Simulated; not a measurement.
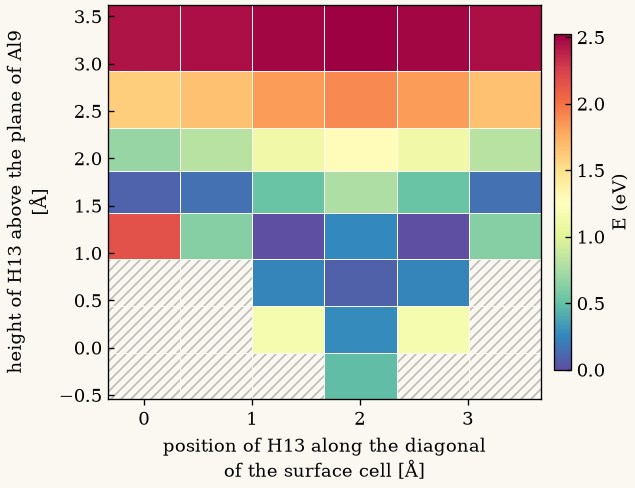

Energy landscape of H on an Al(100) slab cut from the Fm-3m phase, its upper half relaxed before the scan (12 atoms of substrate and one adsorbate in a 2 × 2 cell). H is moved along a line over the surface and along the normal, above a rigid substrate. Coordinates scanned: (1) position of H13 along the diagonal of the surface cell, from above Al9; (2) height of H13 above the plane of Al9. The scan uses a 6 × 8 grid; 25 points were computed and 12 follow by symmetry. At 11 points there is no value (left out of the scan, as a rule where atoms come close). Points are written as (first, second). Energies are in eV, from the lowest grid point. The runs have no spin polarisation, so an open-shell adsorbate far from the surface lies too high. The calculation used an electronic-structure code, DFT PBEsol, scalar-relativistic, plane waves, PAW. Settings: cutoff 420 eV, k-mesh 5×5×1, gaussian smearing 0.1 eV, no spin polarisation.

Drawn: one coloured cell a grid point, hatched blanks where no value was computed. 

Question: Summarise what can be read from the map.

Answer: The lowest grid point is at (1.34 Å, 1.18 Å) [nearest 1 Al at 1.78 Å]. Some other grid points that lie below all their computed neighbours, which need not make them true minima: (0.00 Å, 1.67 Å) [nearest 1 Al at 1.67 Å] (0.09 eV higher). The highest grid point, (2.01 Å, 3.27 Å) [nearest 4 Al at 3.84 Å], lies 2.52 eV above the lowest.

Grid values (eV):

```
second ↓, first →  0.00  0.67  1.34  2.01  2.68  3.35
             3.27  2.44  2.46  2.50  2.52  2.50  2.46
             2.57  1.60  1.67  1.82  1.90  1.82  1.67
             2.07  0.68  0.82  1.12  1.29  1.12  0.82
             1.67  0.09  0.16  0.51  0.77  0.51  0.16
             1.18  2.16  0.62  0.00  0.26  0.00  0.62
             0.69     –     –  0.24  0.08  0.24     –
             0.19     –     –  1.16  0.27  1.16     –
            −0.30     –     –     –  0.49     –     –
```

Each point was launched as `dft run input.yaml --threads 1 --pin off --max-ram 3072MiB --backend cpu --events-out ev --progress --plain --runs-dir out`. Time for the 25 points that were run: 5.1 min on 1 thread of Intel(R) Xeon(R) Platinum 8259CL CPU @ 2.50GHz (Skylake/Cascade Lake) (shared host).
